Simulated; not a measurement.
Single-point calculation of H$_{2}$SeBr (charge −1)

The run: single-point calculation of H$_{2}$SeBr, charge −1. Method and program: RKS BLYP-D4/def2-TZVPPD.

The geometry is a complex of two molecules. The geometry comes from this level: PBE0-D4/def2-TZVPD.

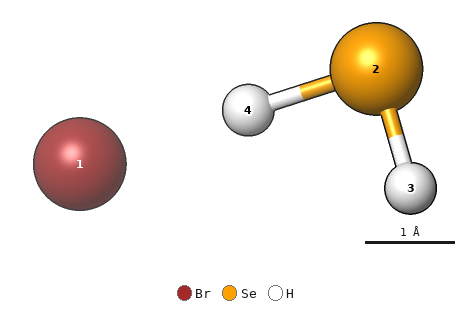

*The structure (ball-and-stick view, seen at a tilt; atoms are numbered from 1 in the order of the input).*

The input:
```yaml
crystal:
  periodic: [false, false, false]
  atoms:
    - {symbol: Br, position_ang: [0.576393, -0.716685, -2.187155]}
    - {symbol: Se, position_ang: [0.033809, -0.033093, 1.336655]}
    - {symbol: H, position_ang: [-0.877313, 1.076949, 1.036353]}
    - {symbol: H, position_ang: [0.267111, -0.327071, -0.185853]}
basis:
  gaussian: {orbitals: "def2-TZVPPD.json"}
total_charge: -1
hamiltonian: {xc: {name: BLYP}, dispersion: d4}
```

Hardware: 2 threads of Arm Neoverse V1, 23 GiB of memory available, shared host.

Run as:
```bash
dft run in.yaml --threads 2 --pin off --events-out ev --progress --plain --max-ram 5222MiB
```

The program's output:
```
Functional definition: BLYP
  name "BLYP"
  cite "Becke, Phys. Rev. A 38, 3098 (1988) doi:10.1103/PhysRevA.38.3098"
  cite "Lee, Yang & Parr, Phys. Rev. B 37, 785 (1988) doi:10.1103/PhysRevB.37.785"
  parameter beta = 0.0042
  parameter a = 0.04918
  parameter b = 0.132
  parameter c = 0.2533
  parameter d = 0.349
  exchange = b88_x(beta = beta)
  correlation = lyp_c(a = a, b = b, c = c, d = d)
961 factors; their error is unknown
mean field evaluation 1: about -135432.2887 eV, gradient 2.7e1 eV
mean field evaluation 2: about -135431.8947 eV, gradient 3.0e1 eV
mean field evaluation 4: about -135432.9070 eV, gradient 5.2e-1 eV
mean field evaluation 8: about -135432.8914 eV, gradient 1.2e-2 eV
mean field evaluation 16: about -135432.8914 eV, gradient 2.9e-5 eV
mean field -135432.89139286 eV, -4977.0669589767 hartree, gradient 2.9e-5 eV, S^2 0.000000; 0 other end points of the search recorded, 0 dependent functions left out
reference -135432.89168391 eV, -4977.0669696725 hartree; 36, 36 occupied and 112, 112 virtual orbitals, 961 factors
Total energy: -135433.02550290 eV, -4977.0718874298 hartree
```

Summary:

```csv
quantity,value
outcome,converged
total energy,−135433.0255 eV
mean-field energy,−135432.8917 eV
dispersion energy,−0.1338 eV
SCF solution under orbital rotations,stable
wall time,1.9 s (CPU time 3.7 s)
peak memory,0.36 GiB
```
